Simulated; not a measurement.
# CH₃BFNO: single points with varied inputs

How do the results and run time of CH₃BFNO respond when the settings are drawn wide?

Computed with an electronic-structure code, Gaussian basis. Level: the settings change from run to run.

## Step 1: The molecule

An earlier PBE0-D4 in a triple-zeta def2 set relaxation fixed the geometry.

SMILES `FB1NCO1`, 8 atoms, charge 0, spin multiplicity 1.

Atoms are counted from 1 here; the program's logs count them from 0.

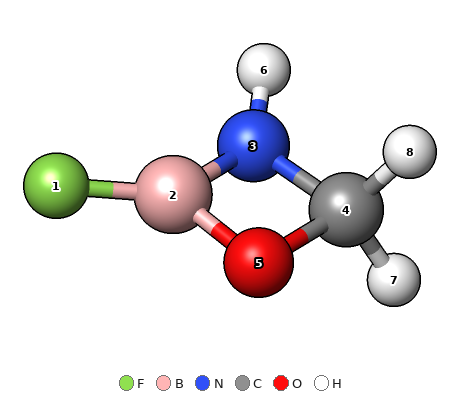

The geometry (fluorine green, boron pink, nitrogen blue, carbon grey, oxygen red, hydrogen white); atoms are numbered from 1 in the order of the file.

## Step 2: rPW86-PBE/aug-cc-pVTZ

This run has unrestricted orbitals.

The input, in.yaml:

```yaml
crystal:
  periodic: [false, false, false]
  atoms:
    - {symbol: F, position_ang: [1.570023, -0.045085, 1.827675]}
    - {symbol: B, position_ang: [0.748199, -0.112883, 0.804567]}
    - {symbol: N, position_ang: [-0.483324, 0.491654, 0.463282]}
    - {symbol: C, position_ang: [-0.346424, -0.245377, -0.780818]}
    - {symbol: O, position_ang: [0.861332, -0.892549, -0.336951]}
    - {symbol: H, position_ang: [-0.964209, 1.359425, 0.600501]}
    - {symbol: H, position_ang: [-1.134685, -0.979653, -0.966977]}
    - {symbol: H, position_ang: [-0.158811, 0.367267, -1.666979]}
basis:
  gaussian: {orbitals: aug-cc-pVTZ}
magnetization: {spin_polarized: true, initial_magnetization: 0}
hamiltonian: {xc: {name: rPW86-PBE}}
```

The run is started by

```bash
$ dft run in.yaml --threads 2 --pin off --events-out ev --progress --plain --max-ram 4352MiB
```

The log of the run:

```text
Functional definition: rPW86-PBE
  name "rPW86-PBE"
  cite "Murray, Lee & Langreth, J. Chem. Theory Comput. 5, 2754 (2009) doi:10.1021/ct900365q"
  cite "Perdew, Burke & Ernzerhof, Phys. Rev. Lett. 77, 3865 (1996) doi:10.1103/PhysRevLett.77.3865"
  parent pbe
  exchange = rpw86_x
  correlation = pbe_c
1254 factors; their error is unknown
mean field evaluation 1: about -8023.8233 eV, gradient 6.1e1 eV
mean field evaluation 2: about -7976.5252 eV, gradient 1.2e2 eV
mean field evaluation 4: about -8036.4213 eV, gradient 1.5e1 eV
mean field evaluation 8: about -8037.0739 eV, gradient 2.4e-1 eV
mean field evaluation 16: about -8037.0342 eV, gradient 5.9e-3 eV
mean field -8037.03419377 eV, -295.3555589237 hartree, gradient 3.6e-5 eV, S^2 0.000000; 0 other end points of the search recorded, 0 dependent functions left out
reference -8037.03432028 eV, -295.3555635728 hartree; 19, 19 occupied and 280, 280 virtual orbitals, 1254 factors
Total energy: -8037.03432028 eV, -295.3555635728 hartree
```

It took 7 s on 2 threads of AMD EPYC 9R45, shared host; peak memory 0.6 GiB.

⟨S²⟩ 0.000.

## Step 3: B97M-V/x2c-TZVPPall

Set apart from the defaults: charge +1, multiplicity 2, restricted open-shell orbitals.

Edit in.yaml of step 2 so:

```diff
@@ -12,4 +12,6 @@
 basis:
-  gaussian: {orbitals: aug-cc-pVTZ}
-magnetization: {spin_polarized: true, initial_magnetization: 0}
-hamiltonian: {xc: {name: rPW86-PBE}}
+  gaussian: {orbitals: x2c-TZVPPall}
+total_charge: 1
+magnetization: {spin_polarized: false, initial_magnetization: 1}
+hamiltonian: {xc: {name: B97M-V}}
+output: {forces: true}
```

The command is unchanged.

The log of the run, shortened:

```text
Functional definition: B97M-V
  name "B97M-V"
  cite "Mardirossian & Head-Gordon, J. Chem. Phys. 142, 074111 (2015) doi:10.1063/1.4907719"
  cite "Becke, J. Chem. Phys. 107, 8554 (1997) doi:10.1063/1.475007"
  cite "Vydrov & Van Voorhis, J. Chem. Phys. 133, 244103 (2010) doi:10.1063/1.3521275"
  # Of w^i u^j: cxij and so on, Table III.
[...]
  gx(w, u) = cx00 + cx01*u + cx02*u^2 + (cx10 + cx11*u)*w
  gss(w, u) = css00 + css02*u^2 + css10*w + (css32*w^3 + css42*w^4)*u^2
  gos(w, u) = cos00 + cos01*u + cos03*u^3 + cos10*w + cos32*w^3*u^2
[...]
      + integral(e_c_pw_mod_opposite_spin*gos(b97_w_opposite, b97_u_opposite)) + vv10(b, c)
989 factors; their error is unknown
[...]
mean field -8015.43918041 eV, -294.5619568201 hartree, gradient 1.4e-5 eV, S^2 0.750000; 5 other end points of the search recorded, 0 dependent functions left out
[...]
reference -8015.43923138 eV, -294.5619586932 hartree; 19, 18 occupied and 178, 179 virtual orbitals, 989 factors
Total energy: -8015.43923138 eV, -294.5619586932 hartree
Relativity: scalar
Atom 0 at     1.570023    -0.045085     1.827675 Å, force    -1.416634     0.240105    -1.289186 eV/Å
Atom 1 at     0.748199    -0.112883     0.804567 Å, force     4.758135    -2.861707     2.047937 eV/Å
Atom 2 at    -0.483324     0.491654     0.463282 Å, force    -1.562774     1.011600    -1.815748 eV/Å
Atom 3 at    -0.346424    -0.245377    -0.780818 Å, force    -0.466570    -0.768490    -0.768633 eV/Å
Atom 4 at     0.861332    -0.892549    -0.336951 Å, force    -0.234887     1.372336     1.293154 eV/Å
Atom 5 at    -0.964209     1.359425     0.600501 Å, force    -0.541186     0.460996     0.251039 eV/Å
Atom 6 at    -1.134685    -0.979653    -0.966977 Å, force    -0.169006     0.293589     0.072011 eV/Å
Atom 7 at    -0.158811     0.367267    -1.666979 Å, force    -0.367078     0.251571     0.209427 eV/Å
Dipole moment:    -1.000804     0.583168    -0.400077 e Å
```

It took 11 s on 2 threads of AMD EPYC 9R45, shared host; peak memory 0.64 GiB.

Largest force 5.918 eV/Å.

## Step 4: B2PLYP/def2-TZVPD

This run has relativity set to scalar.

Edit in.yaml of step 3 so:

```diff
@@ -12,6 +12,4 @@
 basis:
-  gaussian: {orbitals: x2c-TZVPPall}
-total_charge: 1
-magnetization: {spin_polarized: false, initial_magnetization: 1}
-hamiltonian: {xc: {name: B97M-V}}
+  gaussian: {orbitals: def2-TZVPD}
+hamiltonian: {xc: {name: B2PLYP}, pseudopotentials: {relativity: scalar}}
 output: {forces: true}
```

The command is unchanged.

The log of the run, shortened:

```text
Functional definition: B2PLYP
  name "B2PLYP"
  cite "Grimme, J. Chem. Phys. 124, 034108 (2006) doi:10.1063/1.2148954"
  cite "Becke, Phys. Rev. A 38, 3098 (1988) doi:10.1103/PhysRevA.38.3098"
  cite "Lee, Yang & Parr, Phys. Rev. B 37, 785 (1988) doi:10.1103/PhysRevB.37.785"
[...]
1445 factors; integrals over basis functions are off by at most 1.1e-3 eV
[...]
mean field -8013.37079075 eV, -294.4859449024 hartree, gradient 5.0e-7 eV, S^2 0.000000; 0 other end points of the search recorded, 0 dependent functions left out
5 core orbitals not correlated: weight in the atoms' cores, before any rotation towards them, 1.000 or more for the frozen orbitals, at most 0.000 for the correlated occupied ones
reference -8013.37095864 eV, -294.4859510722 hartree; 14, 14 occupied and 199, 199 virtual orbitals, 1445 factors
second order -30.66089948 eV of doubles, -0.00000000 eV of singles
[...]
Total energy: -8021.64940150 eV, -294.7901782359 hartree
Relativity: scalar
Atom 0 at     1.570023    -0.045085     1.827675 Å, force     0.138982     0.010165     0.176680 eV/Å
Atom 1 at     0.748199    -0.112883     0.804567 Å, force     0.052986     0.040124     0.129896 eV/Å
Atom 2 at    -0.483324     0.491654     0.463282 Å, force    -0.125472     0.165073     0.169577 eV/Å
Atom 3 at    -0.346424    -0.245377    -0.780818 Å, force    -0.419836     0.007569    -0.540335 eV/Å
Atom 4 at     0.861332    -0.892549    -0.336951 Å, force     0.304509    -0.256888    -0.043592 eV/Å
Atom 5 at    -0.964209     1.359425     0.600501 Å, force    -0.016553     0.025372     0.008381 eV/Å
Atom 6 at    -1.134685    -0.979653    -0.966977 Å, force     0.077058     0.062989     0.020143 eV/Å
Atom 7 at    -0.158811     0.367267    -1.666979 Å, force    -0.011675    -0.054404     0.079250 eV/Å
Dipole moment:    -0.454966     0.360063    -0.239337 e Å
```

It took 7.5 s on 2 threads of AMD EPYC 9R45, shared host; peak memory 0.76 GiB.

Largest force 0.684 eV/Å, dipole 3.01 D.

## Step 5: wB97/aug-cc-pVDZ

This run has multiplicity 3.

Edit in.yaml of step 4 so:

```diff
@@ -12,4 +12,4 @@
 basis:
-  gaussian: {orbitals: def2-TZVPD}
-hamiltonian: {xc: {name: B2PLYP}, pseudopotentials: {relativity: scalar}}
-output: {forces: true}
+  gaussian: {orbitals: aug-cc-pVDZ}
+magnetization: {spin_polarized: true, initial_magnetization: 2}
+hamiltonian: {xc: {name: wB97}}
```

The command is unchanged.

The log of the run, shortened:

```text
Functional definition: wB97
  name "wB97"
  cite "Chai & Head-Gordon, J. Chem. Phys. 128, 084106 (2008) doi:10.1063/1.2834918"
  cite "Becke, J. Chem. Phys. 107, 8554 (1997) doi:10.1063/1.475007"
[...]
  # The coefficients of nought are those of the uniform gas.
[...]
      + integral(e_c_pw_opposite_spin*poly(b97_u_opposite, 1, cos1, cos2, cos3, cos4))
1200 factors; their error is unknown
644 factors; integrals over basis functions are off by at most 8.5e-6 eV
[...]
mean field -8011.47042323 eV, -294.4161076839 hartree, gradient 3.0e-5 eV, S^2 2.005246; 6 other end points of the search recorded, 0 dependent functions left out
reference -8011.47042501 eV, -294.4161077494 hartree; 20, 18 occupied and 122, 124 virtual orbitals, 1200 factors
Total energy: -8011.47042501 eV, -294.4161077494 hartree
```

Wall time 7 s (2 threads of AMD EPYC 9R45, shared host); peak memory 0.53 GiB.

⟨S²⟩ 2.005.

## Step 6: B2PLYP/6-31G

Options: atoms shaken by 0.03 Å, a point charge of -1.00 e beside it, high accuracy.

The input, in.yaml:

```yaml
crystal:
  periodic: [false, false, false]
  atoms:
    - {symbol: F, position_ang: [1.615928, -0.027416, 1.836246]}
    - {symbol: B, position_ang: [0.784993, -0.085162, 0.748479]}
    - {symbol: N, position_ang: [-0.487424, 0.526363, 0.474110]}
    - {symbol: C, position_ang: [-0.361848, -0.247317, -0.797806]}
    - {symbol: O, position_ang: [0.839438, -0.953469, -0.355908]}
    - {symbol: H, position_ang: [-0.979594, 1.399795, 0.608486]}
    - {symbol: H, position_ang: [-1.084969, -1.001197, -0.995679]}
    - {symbol: H, position_ang: [-0.181050, 0.367732, -1.712754]}
basis:
  gaussian: {orbitals: 6-31G, point_charges: [{charge: -1.00, position_ang: [6.572, -0.658, 0.572]}]}
hamiltonian: {xc: {name: B2PLYP}}
accuracy: high
output: {forces: true}
```

Launched as before.

The log of the run, shortened:

```text
Functional definition: B2PLYP
  name "B2PLYP"
  cite "Grimme, J. Chem. Phys. 124, 034108 (2006) doi:10.1063/1.2148954"
  cite "Becke, Phys. Rev. A 38, 3098 (1988) doi:10.1103/PhysRevA.38.3098"
  cite "Lee, Yang & Parr, Phys. Rev. B 37, 785 (1988) doi:10.1103/PhysRevB.37.785"
[...]
1298 factors; integrals over basis functions are off by at most 3.2e-9 eV
[...]
mean field -8001.60417967 eV, -294.0535299209 hartree, gradient 4.4e-8 eV, S^2 0.000000; 0 other end points of the search recorded, 0 dependent functions left out
5 core orbitals not correlated: weight in the atoms' cores, before any rotation towards them, 1.000 or more for the frozen orbitals, at most 0.000 for the correlated occupied ones
reference -8001.60419908 eV, -294.0535306341 hartree; 14, 14 occupied and 32, 32 virtual orbitals, 1298 factors
second order -16.91762363 eV of doubles, -0.00000000 eV of singles
[...]
Total energy: -8006.17195746 eV, -294.2213926584 hartree
Atom 0 at     1.615928    -0.027416     1.836246 Å, force    -0.366388     0.071428    -0.582645 eV/Å
Atom 1 at     0.784993    -0.085162     0.748479 Å, force     0.725821     0.077148     2.465771 eV/Å
Atom 2 at    -0.487424     0.526363     0.474110 Å, force     0.520004    -0.209345    -0.826647 eV/Å
Atom 3 at    -0.361848    -0.247317    -0.797806 Å, force    -0.901540     0.874833    -1.812079 eV/Å
Atom 4 at     0.839438    -0.953469    -0.355908 Å, force     0.874551     0.220874     0.064516 eV/Å
Atom 5 at    -0.979594     1.399795     0.608486 Å, force     0.253805    -0.317291     0.039042 eV/Å
Atom 6 at    -1.084969    -1.001197    -0.995679 Å, force    -1.129041    -0.362893    -0.048375 eV/Å
Atom 7 at    -0.181050     0.367732    -1.712754 Å, force    -0.026602    -0.375306     0.717725 eV/Å
Dipole moment:    -0.446662     0.451905    -0.325568 e Å
```

It took 2.6 s on 2 threads of AMD EPYC 9R45, shared host.

Largest force 2.572 eV/Å, dipole 3.43 D.

## Step 7: B2PLYP/6-31G

This run has charge +1, multiplicity 2, atoms shaken by 0.15 Å.

The input, in.yaml:

```yaml
crystal:
  periodic: [false, false, false]
  atoms:
    - {symbol: F, position_ang: [1.533499, 0.333696, 1.579028]}
    - {symbol: B, position_ang: [0.763307, -0.345911, 0.516474]}
    - {symbol: N, position_ang: [-0.378259, 0.442665, 0.205985]}
    - {symbol: C, position_ang: [-0.502464, -0.269136, -0.889004]}
    - {symbol: O, position_ang: [1.225665, -1.011970, -0.170763]}
    - {symbol: H, position_ang: [-0.737356, 1.361144, 0.569772]}
    - {symbol: H, position_ang: [-1.045090, -1.042573, -0.941333]}
    - {symbol: H, position_ang: [-0.147594, 0.199670, -1.819071]}
basis:
  gaussian: {orbitals: 6-31G}
total_charge: 1
magnetization: {spin_polarized: true, initial_magnetization: 1}
hamiltonian: {xc: {name: B2PLYP}}
output: {forces: true}
```

Same command.

The log of the run, shortened:

```text
Functional definition: B2PLYP
  name "B2PLYP"
  cite "Grimme, J. Chem. Phys. 124, 034108 (2006) doi:10.1063/1.2148954"
  cite "Becke, Phys. Rev. A 38, 3098 (1988) doi:10.1103/PhysRevA.38.3098"
  cite "Lee, Yang & Parr, Phys. Rev. B 37, 785 (1988) doi:10.1103/PhysRevB.37.785"
[...]
631 factors; integrals over basis functions are off by at most 2.0e-4 eV
[...]
mean field -7985.62884866 eV, -293.4664473346 hartree, gradient 6.6e-6 eV, S^2 0.828270; 4 other end points of the search recorded, 0 dependent functions left out
5 core orbitals not correlated: weight in the atoms' cores, before any rotation towards them, 1.000 or more for the frozen orbitals, at most 0.000 for the correlated occupied ones
reference -7985.62895140 eV, -293.4664511104 hartree; 14, 13 occupied and 32, 33 virtual orbitals, 631 factors
second order -16.28079070 eV of doubles, -0.00000000 eV of singles
[...]
Total energy: -7990.02476489 eV, -293.6279942765 hartree
Atom 0 at     1.533499     0.333696     1.579028 Å, force    -1.626657    -0.941570    -0.908260 eV/Å
Atom 1 at     0.763307    -0.345911     0.516474 Å, force    -4.714989    18.887965    23.812909 eV/Å
Atom 2 at    -0.378259     0.442665     0.205985 Å, force    -3.611949     4.426705     3.446497 eV/Å
Atom 3 at    -0.502464    -0.269136    -0.889004 Å, force     5.070984     4.274149    -4.366056 eV/Å
Atom 4 at     1.225665    -1.011970    -0.170763 Å, force     9.654869   -18.990197   -20.848318 eV/Å
Atom 5 at    -0.737356     1.361144     0.569772 Å, force     0.136976    -0.795777    -0.570490 eV/Å
Atom 6 at    -1.045090    -1.042573    -0.941333 Å, force    -4.675704    -6.566520    -0.417463 eV/Å
Atom 7 at    -0.147594     0.199670    -1.819071 Å, force    -0.233530    -0.294754    -0.148819 eV/Å
Dipole moment:    -1.655907     0.435986    -0.953545 e Å
```

It took 2.8 s on 2 threads of AMD EPYC 9R45, shared host.

Largest force 30.758 eV/Å, ⟨S²⟩ 0.828.

## Step 8: LC-wPBE/6-31G*

This run has charge +1, multiplicity 2, restricted open-shell orbitals.

The input, in.yaml:

```yaml
crystal:
  periodic: [false, false, false]
  atoms:
    - {symbol: F, position_ang: [1.570023, -0.045085, 1.827675]}
    - {symbol: B, position_ang: [0.748199, -0.112883, 0.804567]}
    - {symbol: N, position_ang: [-0.483324, 0.491654, 0.463282]}
    - {symbol: C, position_ang: [-0.346424, -0.245377, -0.780818]}
    - {symbol: O, position_ang: [0.861332, -0.892549, -0.336951]}
    - {symbol: H, position_ang: [-0.964209, 1.359425, 0.600501]}
    - {symbol: H, position_ang: [-1.134685, -0.979653, -0.966977]}
    - {symbol: H, position_ang: [-0.158811, 0.367267, -1.666979]}
basis:
  gaussian: {orbitals: "6-31G*"}
total_charge: 1
magnetization: {spin_polarized: false, initial_magnetization: 1}
hamiltonian: {xc: {name: LC-wPBE}}
output: {forces: true}
```

The command is unchanged.

The log of the run, shortened:

```text
Functional definition: LC-wPBE
  name "LC-wPBE"
  cite "Vydrov & Scuseria, J. Chem. Phys. 125, 234109 (2006) doi:10.1063/1.2409292"
  cite "Heyd & Scuseria, J. Chem. Phys. 120, 7274 (2004) doi:10.1063/1.1668634"
  cite "Ernzerhof & Perdew, J. Chem. Phys. 109, 3313 (1998) doi:10.1063/1.476928"
  cite "Perdew, Burke & Ernzerhof, Phys. Rev. Lett. 77, 3865 (1996) doi:10.1103/PhysRevLett.77.3865"
  parent pbe
[...]
879 factors; their error is unknown
284 factors; integrals over basis functions are off by at most 1.1e-5 eV
[...]
mean field -8003.35448742 eV, -294.1178525441 hartree, gradient 9.8e-6 eV, S^2 0.750000; 0 other end points of the search recorded, 0 dependent functions left out
[...]
reference -8003.35448742 eV, -294.1178525442 hartree; 19, 18 occupied and 62, 63 virtual orbitals, 879 factors
Total energy: -8003.35448742 eV, -294.1178525442 hartree
Atom 0 at     1.570023    -0.045085     1.827675 Å, force    -1.234268     0.291036    -1.007756 eV/Å
Atom 1 at     0.748199    -0.112883     0.804567 Å, force     5.186032    -3.282040     1.752039 eV/Å
Atom 2 at    -0.483324     0.491654     0.463282 Å, force    -1.951887     1.079358    -1.940630 eV/Å
Atom 3 at    -0.346424    -0.245377    -0.780818 Å, force    -0.033350    -0.990044    -0.651141 eV/Å
Atom 4 at     0.861332    -0.892549    -0.336951 Å, force    -0.550874     1.545831     1.301458 eV/Å
Atom 5 at    -0.964209     1.359425     0.600501 Å, force    -0.805309     0.832233     0.392002 eV/Å
Atom 6 at    -1.134685    -0.979653    -0.966977 Å, force    -0.339901     0.122076     0.093033 eV/Å
Atom 7 at    -0.158811     0.367267    -1.666979 Å, force    -0.270442     0.401549     0.060995 eV/Å
Dipole moment:    -1.056201     0.645290    -0.384572 e Å
```

It took 1.1 s on 2 threads of AMD EPYC 9R45, shared host.

Largest force 6.383 eV/Å.

## Step 9: RPBE/6-31++G**

Set apart from the defaults: D3(BJ) dispersion.

Edit in.yaml of step 8 so:

```diff
@@ -12,6 +12,4 @@
 basis:
-  gaussian: {orbitals: "6-31G*"}
-total_charge: 1
-magnetization: {spin_polarized: false, initial_magnetization: 1}
-hamiltonian: {xc: {name: LC-wPBE}}
+  gaussian: {orbitals: "6-31++G**"}
+hamiltonian: {xc: {name: RPBE}, dispersion: d3bj}
 output: {forces: true}
```

The command is unchanged.

The log of the run, shortened:

```text
Functional definition: RPBE
  name "RPBE"
  cite "Hammer, Hansen & Nørskov, Phys. Rev. B 59, 7413 (1999) doi:10.1103/PhysRevB.59.7413"
  cite "Perdew, Burke & Ernzerhof, Phys. Rev. Lett. 77, 3865 (1996) doi:10.1103/PhysRevLett.77.3865"
[...]
1057 factors; their error is unknown
[...]
mean field -8018.81227695 eV, -294.6859158317 hartree, gradient 1.2e-5 eV, S^2 0.000000; 0 other end points of the search recorded, 0 dependent functions left out
[...]
reference -8018.81235555 eV, -294.6859187202 hartree; 19, 19 occupied and 94, 94 virtual orbitals, 1057 factors
Total energy: -8019.50505929 eV, -294.7113751130 hartree
Atom 0 at     1.570023    -0.045085     1.827675 Å, force     0.792374     0.063361     1.006529 eV/Å
Atom 1 at     0.748199    -0.112883     0.804567 Å, force    -0.163561     0.136292    -0.031516 eV/Å
Atom 2 at    -0.483324     0.491654     0.463282 Å, force    -0.529477     0.264277     0.339001 eV/Å
Atom 3 at    -0.346424    -0.245377    -0.780818 Å, force    -0.469859     0.094994    -0.493972 eV/Å
Atom 4 at     0.861332    -0.892549    -0.336951 Å, force     0.829697    -0.963955    -0.529127 eV/Å
Atom 5 at    -0.964209     1.359425     0.600501 Å, force    -0.255428     0.441349     0.063071 eV/Å
Atom 6 at    -1.134685    -0.979653    -0.966977 Å, force    -0.262344    -0.243595    -0.059036 eV/Å
Atom 7 at    -0.158811     0.367267    -1.666979 Å, force     0.058599     0.207277    -0.294950 eV/Å
Dipole moment:    -0.454893     0.363406    -0.242567 e Å
```

Run time: 0.85 s. Hardware: 2 threads of AMD EPYC 9R45, shared host.

Largest force 1.378 eV/Å, dipole 3.03 D.

## Step 10: RPA/def2-SVP

This run has multiplicity 3, correlated electrons set to all.

Edit in.yaml of step 9 so:

```diff
@@ -12,4 +12,5 @@
 basis:
-  gaussian: {orbitals: "6-31++G**"}
-hamiltonian: {xc: {name: RPBE}, dispersion: d3bj}
-output: {forces: true}
+  gaussian: {orbitals: def2-SVP}
+magnetization: {spin_polarized: true, initial_magnetization: 2}
+hamiltonian: {xc: {name: HF}}
+correlation: {method: rpa, electrons: all}
```

Launched as before.

The log of the run:

```text
Functional definition: HF
  name "HF"
  cite "Fock, Z. Phys. 61, 126 (1930) doi:10.1007/BF01340294"
  parent pbe
  exchange = exact_x
  correlation = 0
840 factors; integrals over basis functions are off by at most 1.4e-3 eV
mean field evaluation 1: about -7958.2775 eV, gradient 2.8e1 eV
mean field evaluation 2: about -7958.4086 eV, gradient 2.8e1 eV
mean field evaluation 4: about -7963.1838 eV, gradient 4.4e0 eV
mean field evaluation 8: about -7963.8307 eV, gradient 7.4e-1 eV
mean field evaluation 16: about -7963.8728 eV, gradient 1.9e-6 eV
mean field evaluation 32: about -7963.6476 eV, gradient 4.7e-3 eV
mean field evaluation 64: about -7962.4811 eV, gradient 2.6e0 eV
mean field -7963.87281945 eV, -292.6669280081 hartree, gradient 3.8e-6 eV, S^2 2.010147; 6 other end points of the search recorded, 0 dependent functions left out
reference -7963.87281945 eV, -292.6669280081 hartree; 20, 18 occupied and 65, 67 virtual orbitals, 840 factors
Total energy: -7985.99082772 eV, -293.4797498197 hartree
```

It took 1.4 s on 2 threads of AMD EPYC 9R45, shared host.

⟨S²⟩ 2.010.

## Step 11: All runs side by side

| level | charge | multiplicity | geometry | functions | energy (eV) | time |
| --- | --- | --- | --- | --- | --- | --- |
| rPW86-PBE/aug-cc-pVTZ | 0 | 1 | relaxed | 299 | -8037.034 | 7 s |
| B97M-V/x2c-TZVPPall | 1 | 2 | relaxed | 197 | -8015.439 | 11 s |
| B2PLYP/def2-TZVPD | 0 | 1 | relaxed | 218 | -8021.649 | 7.5 s |
| wB97/aug-cc-pVDZ | 0 | 3 | relaxed | 142 | -8011.470 | 7 s |
| B2PLYP/6-31G | 0 | 1 | shaken, point charge | 51 | -8006.172 | 2.6 s |
| B2PLYP/6-31G | 1 | 2 | shaken | 51 | -7990.025 | 2.8 s |
| LC-wPBE/6-31G* | 1 | 2 | relaxed | 81 | -8003.354 | 1.1 s |
| RPBE/6-31++G** | 0 | 1 | relaxed | 113 | -8019.505 | 0.85 s |
| RPA/def2-SVP | 0 | 3 | relaxed | 85 | -7985.991 | 1.4 s |

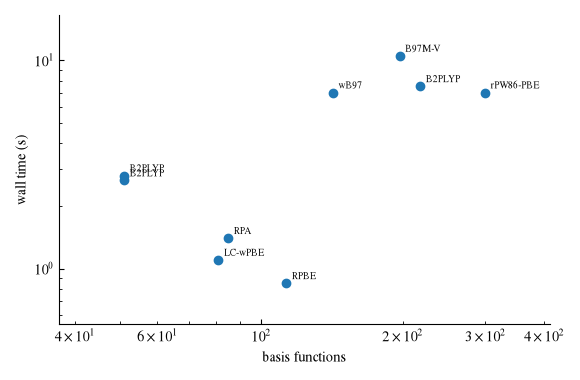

Wall time against the number of basis functions (shared host).

## Step 12: Summary of results

| quantity | value |
| --- | --- |
| runs | 9 |
| quickest | RPBE/6-31++G**, 0.85 s |
| slowest | B97M-V/x2c-TZVPPall, 11 s |
| spread of total energies, same state and geometry | 17.5 eV |
| dipole, same state and geometry | 3.01 to 3.03 D |

What this shows: B97M-V/x2c-TZVPPall took 12 times as long as RPBE/6-31++G**. The jobs differ in tasks and options as well as level. Total energies at one charge and spin differ by 18 eV between levels, so only differences within one level mean anything. At the PBE0-D4/def2-TZVP geometry and in the same state, runs without warnings or point charges leave forces up to 1.38 eV/Å (RPBE/6-31++G**).
